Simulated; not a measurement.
# Magnetocrystalline anisotropy of CrTe2

Aim: the direction that the moments of CrTe2 prefer, and how far the answer is converged.

Program: an electronic-structure code. Level of theory: PBEsol with U = 3.5 eV on Cr d; plane-wave spin-polarised DFT, collinear, default PAW files, self-consistent single point. Results are calculated unless marked as measured.

## Step 1: The starting structure

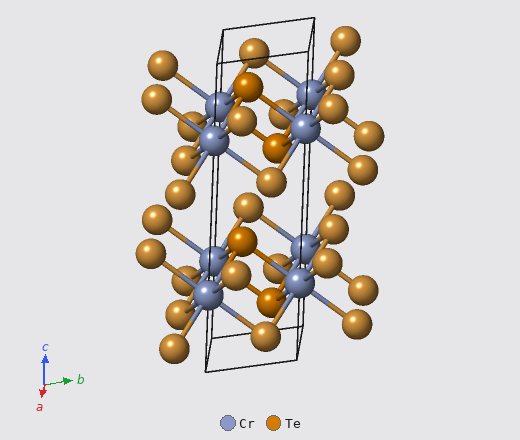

Start, viewed slightly off an axis; chromium light blue, tellurium orange. Some periodic images of atoms are drawn too.

## Step 2: Self-consistent state

The anisotropy is taken about the antiferromagnetic state from the start «antiferro q=(0,0,1/2) +−», the lowest with moments of 4 typed orders that finished; other orders were not tried. Wavevectors q are in fractions of the reciprocal vectors of the smallest cell of the crystal, not of the conventional one.

Input file input.yaml:

```yaml
crystal:
  lattice:
    - [3.8632595901, 0.0, 0.0]
    - [-1.9316297951, 3.3456809465, 0.0]
    - [0.0, 0.0, 12.3991064244]
  atoms:
    - { symbol: Cr, position: [0.0, 0.0, 0.25], spin: 3.0 }
    - { symbol: Cr, position: [0.0, 0.0, 0.75], spin: -3.0 }
    - { symbol: Te, position: [0.33333333, 0.66666667, 0.126062265] }
    - { symbol: Te, position: [0.33333333, 0.66666667, 0.626062265] }
    - { symbol: Te, position: [0.66666667, 0.33333333, 0.373937735] }
    - { symbol: Te, position: [0.66666667, 0.33333333, 0.873937735] }
magnetization:
  spin_polarized: true
kpoints:
  mp_grid: { grid: [10, 10, 3] }
hamiltonian:
  xc: pbesol
  hubbard:
    occupation_matrices:
      a0_more:
        matrix:
          - [0.9766, 0.0, 0.0, 0.0, 0.0]
          - [0.0, 0.7798, 0.0, 0.0, 0.1302]
          - [0.0, 0.0, 0.7798, 0.1302, 0.0]
          - [0.0, 0.0, 0.1302, 0.8918, 0.0]
          - [0.0, 0.1302, 0.0, 0.0, 0.8918]
      a0_less:
        matrix:
          - [0.0533, 0.0, 0.0, 0.0, 0.0]
          - [0.0, 0.1794, 0.0, 0.0, -0.0885]
          - [0.0, 0.0, 0.1794, -0.0885, 0.0]
          - [0.0, 0.0, -0.0885, 0.1173, 0.0]
          - [0.0, -0.0885, 0.0, 0.0, 0.1173]
    sites:
      - { site: 0, l: d, u_eff: 3.5, starting_ns: [{ spin: up, occupation_matrix: a0_more }, { spin: down, occupation_matrix: a0_less }] }
      - { site: 1, l: d, u_eff: 3.5, starting_ns: [{ spin: up, occupation_matrix: a0_less }, { spin: down, occupation_matrix: a0_more }] }
    projectors: ortho-atomic
scf:
  occupations: { method: fermi_dirac, width: 0.1 }
  lower_state_search: "off"
checkpoint:
  write: ground.run
  compress: false
  write_wavefunctions: false
  write_every: 100000
```

Command:

```bash
> dft run input.yaml --threads 4 --pin off --max-ram 8192MiB --backend cpu --events-out ev --progress --plain --runs-dir out
```

Numbers of over 12 decimals in the logs are rounded to 6 here.

The program printed:

```text
Engine: dft, x86_64-unknown-linux-gnu
Pseudopotentials: kind: paw
Pseudopotential: Cr, paw, valence charge 14, recommended cutoff 420 eV (normal), Cr.paw
Pseudopotential: Te, paw, valence charge 16, recommended cutoff 420 eV (normal), Te.paw
Functional definition: PBEsol
  exchange = pbesol_x
  correlation = pbesol_c
Crystal: 6 atoms, lattice volume = 160.261 Å³
Basis set: ecut = 420 eV, 3125 PW (Γ)
Bands: 59, of which v1, the nominal top of the filled ones, is band 46 counted from 1 (45 counted from 0)
Symmetry: 12 space group operations
Space group: P-3m1 (ITA 164), of the structure as read, at distance tolerance 5.4e-5 Å
Magnetic group: BNS 164.90 (UNI 1320), of the structure as read, at distance tolerance 5.4e-5 Å
k-points: 36 of 300
Non-local potential: Cr, projectors of the file, l = 0: 3, l = 1: 2, l = 2: 3, l = 3: 1
Non-local potential: Te, projectors of the file, l = 0: 2, l = 1: 2, l = 2: 2, l = 3: 2
PAW form: soft (Blöchl's): semilocal exchange-correlation on the pseudo side does not see the compensation charge
PAW frozen core: Cr, regenerated for the run's functional, and the local potential with it (the file was generated under x = pbe(κ = 0.804, μ = 0.219515), c = pbe(β = 0.066725))
PAW frozen core: Te, regenerated for the run's functional, and the local potential with it (the file was generated under x = pbe(κ = 0.804, μ = 0.219515), c = pbe(β = 0.066725))
PAW one-centre angular grid: Cr, 590 points (default); XC on 64 Gauss nodes
PAW one-centre angular grid: Te, 590 points (default); XC on 64 Gauss nodes
Initial density: superposition of atomic densities (chi_scale 0.1, normalization cell)
Starting moments: Σ|m| = 6 μB on 2 of 6 sites
Starting magnetic order: antiferromagnet; a translation exchanges its spin sublattices: spin-degenerate at every k-point
Initial wavefunctions: pseudopotential atomic-orbital guess
Functional: x = pbesol(κ = 0.804, μ = 0.123457), c = pbesol(β = 0.046)
SCF iter   1: F=—  HF=-34302.130194 eV  |F-HF|=—  |Δ(HF+E_count)|=         —  Δρ=5.00e-2 (↑5.00e-2 ↓5.00e-2)  dr2=1.49e1  dr2_m=8.21e-1  M=0.000 μB ∫|m|=7.031 μB  β_m=1.00  ethr=3.10e-3  ⟨swp⟩=6.2  Hψ=8056  notcnv=0  defer=34
preconditioner: auto → Kerker (q_TF=auto, 2.487 Å⁻¹)  [metal: Δε(μ)=0.033 eV  Ē_g=8.545 eV  σ=0.100 eV  W_gap=0.08  n_scr=50 (ndim 8)  ℏωp=17.6 eV  f_vac=0.011  D(μ)=4.13/eV (n_scr^D=38)]
spin=Collinear: Kerker preconditioning applied to the charge; magnetization (m = ρ↑ − ρ↓) channel mixes plain (no charge-response kernel on spin).
SCF iter   2: F=—  HF=-34301.199639 eV  |F-HF|=—  |Δ(HF+E_count)|=   9.31e-1  Δρ=2.49e-2 (↑2.49e-2 ↓2.49e-2)  dr2=6.63e-1  dr2_m=7.93e-1  M=0.000 μB ∫|m|=8.482 μB  β_m=1.00  ethr=3.10e-3  ⟨swp⟩=3.4  Hψ=4712  notcnv=0  defer=138
SCF iter   3: F=—  HF=-34300.944394 eV  |F-HF|=—  |Δ(HF+E_count)|=   2.55e-1  Δρ=7.19e-3 (↑7.19e-3 ↓7.19e-3)  dr2=4.35e-1  dr2_m=7.18e-3  M=0.000 μB ∫|m|=8.728 μB  β_m=1.00  ethr=7.21e-4  ⟨swp⟩=2.2  Hψ=2447  notcnv=0  defer=138
SCF iter   4: F=—  HF=-34300.940161 eV  |F-HF|=—  |Δ(HF+E_count)|=   4.23e-3  Δρ=2.92e-3 (↑2.92e-3 ↓2.92e-3)  dr2=4.84e-2  dr2_m=7.42e-4  M=0.000 μB ∫|m|=8.818 μB  β_m=0.30  ethr=4.73e-4  ⟨swp⟩=2.4  Hψ=3951  notcnv=0  defer=138
Mixer restart at iter 4: flushing history
spin-set hold released at iteration 4 (site moments contracting): the magnetisation degrees of freedom join the quasi-Newton model from the next iteration; the mixer history was flushed
SCF iter   5: F=—  HF=-34300.987696 eV  |F-HF|=—  |Δ(HF+E_count)|=   4.75e-2  Δρ=2.20e-3 (↑2.20e-3 ↓2.20e-3)  dr2=4.95e-2  dr2_m=3.97e-3  M=0.000 μB ∫|m|=8.894 μB  β_m=0.51  ethr=5.26e-5  ⟨swp⟩=2.0  Hψ=3892  notcnv=0  defer=138
SCF iter   6: F=—  HF=-34301.031869 eV  |F-HF|=—  |Δ(HF+E_count)|=   4.42e-2  Δρ=1.63e-3 (↑1.63e-3 ↓1.63e-3)  dr2=2.93e-2  dr2_m=2.32e-3  M=0.000 μB ∫|m|=8.932 μB  β_m=0.76  ethr=5.26e-5  ⟨swp⟩=1.0  Hψ=2102  notcnv=0  defer=138
SCF iter   7: F=—  HF=-34301.045214 eV  |F-HF|=—  |Δ(HF+E_count)|=   1.33e-2  Δρ=4.55e-4 (↑4.55e-4 ↓4.55e-4)  dr2=3.13e-3  dr2_m=1.08e-4  M=0.000 μB ∫|m|=8.982 μB  β_m=0.88  ethr=3.19e-5  ⟨swp⟩=2.0  Hψ=2646  notcnv=0  defer=138
SCF iter   8: F=—  HF=-34301.045250 eV  |F-HF|=—  |Δ(HF+E_count)|=   3.63e-5  Δρ=1.25e-4 (↑1.25e-4 ↓1.25e-4)  dr2=3.72e-4  dr2_m=3.32e-6  M=0.000 μB ∫|m|=9.007 μB  β_m=0.87  ethr=3.41e-6  ⟨swp⟩=2.0  Hψ=2478  notcnv=0  defer=138
SCF iter   9: F=—  HF=-34301.045288 eV  |F-HF|=—  |Δ(HF+E_count)|=   3.77e-5  Δρ=2.08e-4 (↑2.08e-4 ↓2.08e-4)  dr2=3.58e-4  dr2_m=1.21e-5  M=0.000 μB ∫|m|=9.016 μB  β_m=0.93  ethr=4.04e-7  ⟨swp⟩=2.9  Hψ=3731  notcnv=0  defer=138
SCF iter  10: F=—  HF=-34301.045274 eV  |F-HF|=—  |Δ(HF+E_count)|=   1.42e-5  Δρ=3.25e-5 (↑3.25e-5 ↓3.25e-5)  dr2=1.87e-5  dr2_m=5.78e-8  M=0.000 μB ∫|m|=9.015 μB  β_m=0.92  ethr=3.89e-7  ⟨swp⟩=2.0  Hψ=2294  notcnv=0  defer=138
SCF iter  11: F=—  HF=-34301.045253 eV  |F-HF|=—  |Δ(HF+E_count)|=   2.09e-5  Δρ=3.19e-5 (↑3.19e-5 ↓3.19e-5)  dr2=3.91e-6  dr2_m=7.29e-7  M=0.000 μB ∫|m|=9.015 μB  β_m=0.96  ethr=2.03e-8  ⟨swp⟩=2.1  Hψ=2714  notcnv=0  defer=138
SCF iter  12: F=—  HF=-34301.045253 eV  |F-HF|=—  |Δ(HF+E_count)|=   3.83e-7  Δρ=6.23e-6 (↑6.23e-6 ↓6.23e-6)  dr2=1.75e-7  dr2_m=3.17e-8  M=0.000 μB ∫|m|=9.014 μB  β_m=0.98  ethr=4.25e-9  ⟨swp⟩=2.0  Hψ=2464  notcnv=0  defer=138
SCF iter  13: F=-34301.045253 eV  HF=-34301.045253 eV  |F-HF|=3.34e-9  |Δ(HF+E_count)|=   9.98e-8  Δρ=1.50e-6 (↑1.50e-6 ↓1.50e-6)  dr2=1.47e-8  dr2_m=7.61e-10  M=0.000 μB ∫|m|=9.014 μB  ethr=1.09e-10  ⟨swp⟩=3.0  Hψ=4404  notcnv=0
SCF 1 converged in 13 iterations: F = -34301.045253 eV  dr2 = 1.47e-8
[...]
SCF converged after 13 iterations
Magnetization: 0.0000 μB (46.0000 up, 46.0000 down)
Absolute magnetization: 9.0245 μB (∫|ρ↑−ρ↓|, with the PAW one-centre terms)
Spin contamination: 3.8897 ħ² per cell (⟨S²⟩ above its minimum at these occupations)
Per-site moments (μB) at R_I (Å): [(3.398738, 1.117291), (-3.398738, 1.117291), (-0.233498, 1.117291), (0.233498, 1.117291), (-0.233498, 1.117291), (0.233498, 1.117291)]
Free energy (F): -34301.045253 eV
Harris-Foulkes:  -34301.045253 eV  (|F-HF|=3.34e-9)
Internal energy: -34300.950334 eV  (E = F + TS)
E sigma→0 (E₀):  -34300.997794 eV
Entropy (-TS):   -0.094919 eV (-15.820 meV/atom)
Fermi energy:    9.495573 eV
--- Per-component energies (eV) ---
  E_band       = -1510.271427
  E_kinetic    = 1408.935786
  E_local      = -9037.666509  (includes V_loc(G=0)·N_el)
  E_nonlocal   = -1059.022118
  E_hartree    = 4984.158417
  E_xc         = -767.992878
  E_vxc        = -768.157941  (∫ρ·V_xc dr)
  E_hubbard    = 3.436769  (on-site DFT+U / exact-exchange correction)
  E_vhub       = -10.488436  (the Hubbard potential's part of the band-sum identity)
  E_paw        = -20682.796771  (= ΣΔE_a)
  E_vpaw       = -2012.188055  (= ΣTr[D̂ρ^β])
  E_aug_tail   = -0.000099  (compensation charges beyond the density's cutoff)
  E_ewald      = -9151.822190
  E_core_change = 1.819260  (= ΣΔE_core)
  E_smearing   = -0.094919  (= −TS)
  E_closure    = 0.000000  (closes the sum)
  Σ components = -34301.045253   (vs F -34301.045253, Δ=0.00e0)
--- Specified on-site occupations, and those of the state reported ---
  electrons in the specified blocks: 9.9330 specified, 9.9211 found
  site 0 (l=d) ↑: largest change of an orbital's occupation 0.0136; electrons 4.3198 specified, 4.3465 found; spectral distance 0.0189
  site 1 (l=d) ↓: largest change of an orbital's occupation 0.0136; electrons 4.3198 specified, 4.3465 found; spectral distance 0.0189
  site 1 (l=d) ↑: largest change of an orbital's occupation 0.0135; electrons 0.6467 specified, 0.6140 found; spectral distance 0.0194
  site 0 (l=d) ↓: largest change of an orbital's occupation 0.0135; electrons 0.6467 specified, 0.6140 found; spectral distance 0.0194
Occupation matrices written to <dir>
```

It took 3.9 s on 4 threads of AMD EPYC 9R14 (Zen 4), shared host; peak memory 0.96 GiB.

The column dr2 measures how far the density is from self-consistency, as an energy; F and HF (Harris–Foulkes) agree once it is small.

Site moment by atom:

```csv
atom,site moment (μB)
Cr1,3.40
Cr2,-3.40
Te3,-0.23
Te4,0.23
Te5,-0.23
Te6,0.23
```

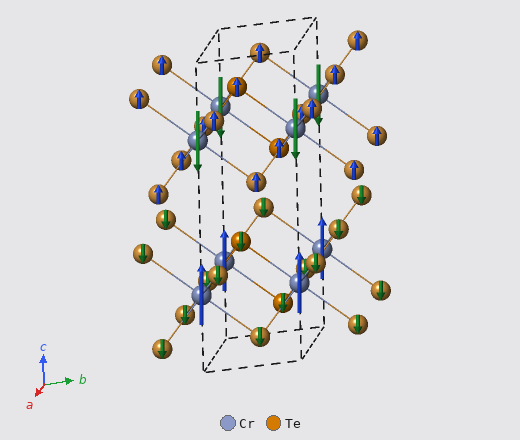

Site moment as arrows, the longest 3.40 μB. Up and down stand for the sign. Arrows give size and sign along the axis of quantisation, drawn up and down the page. Each arrow also spans its atom, so small moments look longer than they are. The two directions have two colours. Some periodic images of atoms are drawn too.

## Step 3: Anisotropy on a 6×6×2 mesh

Without spin–orbit coupling the computed energy does not depend on the moments' direction. This run adds it in second variation and turns the moments along several directions.

Input file input.yaml:

```yaml
crystal:
  lattice:
    - [3.8632595901, 0.0, 0.0]
    - [-1.9316297951, 3.3456809465, 0.0]
    - [0.0, 0.0, 12.3991064244]
  atoms:
    - { symbol: Cr, position: [0.0, 0.0, 0.25], spin: 3.4 }
    - { symbol: Cr, position: [0.0, 0.0, 0.75], spin: -3.4 }
    - { symbol: Te, position: [0.33333333, 0.66666667, 0.126062265] }
    - { symbol: Te, position: [0.33333333, 0.66666667, 0.626062265] }
    - { symbol: Te, position: [0.66666667, 0.33333333, 0.373937735] }
    - { symbol: Te, position: [0.66666667, 0.33333333, 0.873937735] }
magnetization:
  spin_polarized: true
kpoints:
  mp_grid: { grid: [10, 10, 3] }
hamiltonian:
  xc: pbesol
  hubbard:
    sites: [{ species: Cr, l: d, u_eff: 3.5, starting_ns: occupation_matrices }]
    projectors: ortho-atomic
scf:
  occupations: { method: fermi_dirac, width: 0.1 }
  lower_state_search: "off"
output:
  eigenstates:
    nscf_kmesh: { grid: [6, 6, 2] }
    top_band: c92
    magnetocrystalline_anisotropy: {}
checkpoint:
  read: ground.run
```

The program printed:

```text
Warning: checkpoint.read: this deck types DFT+U occupations (hamiltonian.hubbard.sites[].starting_ns) that are not shown to be those of the saved run. The run lays them and its moments on the saved charge alone, without the saved matrices and orbitals. Where it can, it adopts starting moments for atoms that the deck gives none. It can end on another state than the saved one. A deck that types no starting_ns takes the saved state as far as its other differences allow
hamiltonian.hubbard.sites[].starting_ns: atoms 0, 1 take their starting occupation matrices from occupation_matrices, whose run converged
[...]
Crystal: 6 atoms, lattice volume = 160.261 Å³
Basis set: ecut = 420 eV, 3125 PW (Γ)
Bands: 60, of which v1, the nominal top of the filled ones, is band 46 counted from 1 (45 counted from 0)
Symmetry: 12 space group operations
[...]
k-points: 36 of 300
[...]
Starting moments: Σ|m| = 7.73418 μB on 6 of 6 sites
[...]
the translation (0, 0, 0.5) carries every atom to within crystal.symmetry.tolerance of an atom of its element with the starting moment reversed, but both spin channels are solved: the run starts from a saved state that isn't shown to keep it, or this solve from the single point that its walk made first
iter 1 solved again at ethr=2.11e-4 eV; its pass at ethr=3.10e-3 eV (dr2=1.94e-1 eV) is discarded
[...]
SCF iter  12: F=-34301.045253 eV  HF=-34301.045253 eV  |F-HF|=3.52e-9  |Δ(HF+E_count)|=   6.50e-9  Δρ=1.21e-6 (↑3.51e-7 ↓1.21e-6)  dr2=3.90e-9  dr2_m=4.31e-10  M=0.000 μB ∫|m|=9.014 μB  ethr=6.72e-11  ⟨swp⟩=1.0  Hψ=10079  notcnv=0
SCF 1 converged in 12 iterations: F = -34301.045253 eV  dr2 = 3.90e-9
[...]
NSCF: frozen V_eff on 14 k-points
Magnetocrystalline anisotropy: 0 of 14 k-points coupled
Magnetocrystalline anisotropy: 14 of 14 k-points coupled
SCF converged after 12 iterations
an eigenvalue changed by more than its tolerance at an iteration that met the thresholds in force, so the SCF went on 1 time: the last check found none over its tolerance
Magnetization: 0.0000 μB (46.0000 up, 46.0000 down)
Absolute magnetization: 9.0244 μB (∫|ρ↑−ρ↓|, with the PAW one-centre terms)
[...]
Per-site moments (μB) at R_I (Å): [(3.398735, 1.117291), (-3.398724, 1.117291), (-0.233495, 1.117291), (0.233495, 1.117291), (-0.233495, 1.117291), (0.233495, 1.117291)]
Free energy (F): -34301.045253 eV
[...]
Internal energy: -34300.950334 eV  (E = F + TS)
E sigma→0 (E₀):  -34300.997794 eV
Entropy (-TS):   -0.094919 eV (-15.820 meV/atom)
Fermi energy:    9.495580 eV
[...]
--- Specified on-site occupations, and those of the state reported ---
  electrons in the specified blocks: 9.9211 specified, 9.9211 found
[...]
--- Band table (eV; the first three rows and the last of 72) ---
  k-point 0 ↑: bands = [... 42 lower, 10.2490, 10.2490, 10.5946, 10.5946, 10.8818, 12.0688, 12.0688, 12.7899, ... 10 higher]
  k-point 1 ↑: bands = [... 42 lower, 10.2721, 10.2893, 10.2893, 10.5454, 10.5454, 12.0898, 12.0898, 12.7855, ... 10 higher]
  k-point 2 ↑: bands = [... 42 lower, 9.6003, 10.0276, 10.0371, 10.3924, 10.7292, 11.5458, 11.9872, 12.7680, ... 10 higher]
  k-point 35 ↓: bands = [... 42 lower, 7.4460, 7.8232, 8.0010, 8.4853, 8.7914, 10.7361, 10.9778, 13.0932, ... 10 higher]
Occupation matrices written to <dir>
```

It took 52 s on 4 threads; peak memory 1.1 GiB; 3.4 min of CPU time.

Numbers from this step:

```
free energy                     : -34301.0453 eV
symmetry operations             : 12
final state                     : antiferromagnetic
electrons in the Hubbard shells : 4.961, 4.961 electrons
kernel scale                    : 1.045
Goldstone residual              : 0.01378
uniaxial constants K1, K2       : -6.459, 0.2910 meV
K1, K2 by tetrahedra            : -5.401, 0.9313 meV
```

Force theorem, second variation; meV a cell from the first direction. Anisotropy, by row:

```csv
x,y,z,energy (meV),energy tetrahedra (meV),beyond first order (meV),on atom Cr1 (meV),on atom Cr2 (meV),on atom Te3 (meV),on atom Te4 (meV),on atom Te5 (meV)
0,0,1,0,0,0.02841,0,0,0,0,0
1,0,0,-6.165,-4.464,0.02403,0.03403,0.03403,-1.716,-1.716,-1.716
0.866,0.5,0,-6.171,-4.476,0.02418,0.03404,0.03404,-1.719,-1.719,-1.719
0.7071,0,0.7071,-3.156,-2.467,0.02785,0.01673,0.01673,-0.8948,-0.8948,-0.8948
0.6124,0.3535,0.7071,-3.164,-2.53,0.02749,0.01657,0.01657,-0.901,-0.901,-0.901
```

Energies count from the first direction. A cell here is the cell of the run, with 6 atoms. «Beyond first order» is the run's estimate of what its approximation leaves out. The last columns give the parts found on single atoms (the first five of 6), which need not add up to the whole.

The directions spread over 6.17 meV a cell, the easiest of those tried, (0.87, 0.50, 0.00), lying 90° from the conventional c axis. The largest of the run's measures of uncertainty (scatter between sub-meshes where computed, gap between the sums, terms beyond first order) is 1.70 meV.

## Step 4: Anisotropy on a 10×10×3 mesh

Differences of this size are sensitive to the sampling, so the pass is repeated on another mesh.

input.yaml: that of step 3 with these lines changed.

```diff
@@ -26,3 +26,3 @@
   eigenstates:
-    nscf_kmesh: { grid: [6, 6, 2] }
+    nscf_kmesh: { grid: [10, 10, 3] }
     top_band: c92
```

The program printed:

```text
[...]
Crystal: 6 atoms, lattice volume = 160.261 Å³
Basis set: ecut = 420 eV, 3125 PW (Γ)
Bands: 60, of which v1, the nominal top of the filled ones, is band 46 counted from 1 (45 counted from 0)
Symmetry: 12 space group operations
[...]
k-points: 36 of 300
[...]
Starting moments: Σ|m| = 7.73418 μB on 6 of 6 sites
[...]
SCF iter  12: F=-34301.045253 eV  HF=-34301.045253 eV  |F-HF|=3.52e-9  |Δ(HF+E_count)|=   6.50e-9  Δρ=1.21e-6 (↑3.51e-7 ↓1.21e-6)  dr2=3.90e-9  dr2_m=4.31e-10  M=0.000 μB ∫|m|=9.014 μB  ethr=6.72e-11  ⟨swp⟩=1.0  Hψ=10079  notcnv=0
SCF 1 converged in 12 iterations: F = -34301.045253 eV  dr2 = 3.90e-9
[...]
Magnetocrystalline anisotropy: 0 of 36 k-points coupled
Magnetocrystalline anisotropy: 36 of 36 k-points coupled
SCF converged after 12 iterations
[...]
Magnetization: 0.0000 μB (46.0000 up, 46.0000 down)
Absolute magnetization: 9.0244 μB (∫|ρ↑−ρ↓|, with the PAW one-centre terms)
[...]
Per-site moments (μB) at R_I (Å): [(3.398735, 1.117291), (-3.398724, 1.117291), (-0.233495, 1.117291), (0.233495, 1.117291), (-0.233495, 1.117291), (0.233495, 1.117291)]
Free energy (F): -34301.045253 eV
[...]
Internal energy: -34300.950334 eV  (E = F + TS)
E sigma→0 (E₀):  -34300.997794 eV
Entropy (-TS):   -0.094919 eV (-15.820 meV/atom)
Fermi energy:    9.495580 eV
[...]
--- Specified on-site occupations, and those of the state reported ---
  electrons in the specified blocks: 9.9211 specified, 9.9211 found
[...]
--- Band table (eV; the first three rows and the last of 72) ---
  k-point 0 ↑: bands = [... 42 lower, 10.2490, 10.2490, 10.5946, 10.5946, 10.8818, 12.0688, 12.0688, 12.7899, ... 10 higher]
  k-point 1 ↑: bands = [... 42 lower, 10.2721, 10.2893, 10.2893, 10.5454, 10.5454, 12.0898, 12.0898, 12.7855, ... 10 higher]
  k-point 2 ↑: bands = [... 42 lower, 9.6003, 10.0276, 10.0371, 10.3924, 10.7292, 11.5458, 11.9872, 12.7680, ... 10 higher]
  k-point 35 ↓: bands = [... 42 lower, 7.4460, 7.8232, 8.0010, 8.4853, 8.7914, 10.7361, 10.9778, 13.0932, ... 10 higher]
Occupation matrices written to <dir>
```

Run time: 63 s. Hardware: 4 threads; peak memory 1.4 GiB.

This step gave:

```yaml
free_energy: -34301.0453 eV
symmetry_operations: 12
final_state: antiferromagnetic
electrons_in_the_hubbard_shells: 4.961, 4.961 electrons
kernel_scale: 1.046
goldstone_residual: 0.01375
uniaxial_constants_k1_k2: -3.296, 0.1683 meV
k1_k2_by_tetrahedra: -1.789, -0.3568 meV
```

(Continued in part 2 of 2.)

[Logs and program files are shortened in this print: banners, set-up blocks, solver, clock and traceback lines can be left out without a mark of their own.]

[Logs are printed without paths, hosts, clocks, repeated set-up lines and the standing remarks that a program may print on its own settings, such as how far it seeks lower states.]

[Hosts, paths, dates, database ids (printed as entryN), source tags and the programs' standing remarks are cut or masked in the printed files.]

[Where a cell is said to come from a database of computed structures, the database is the Materials Project.]
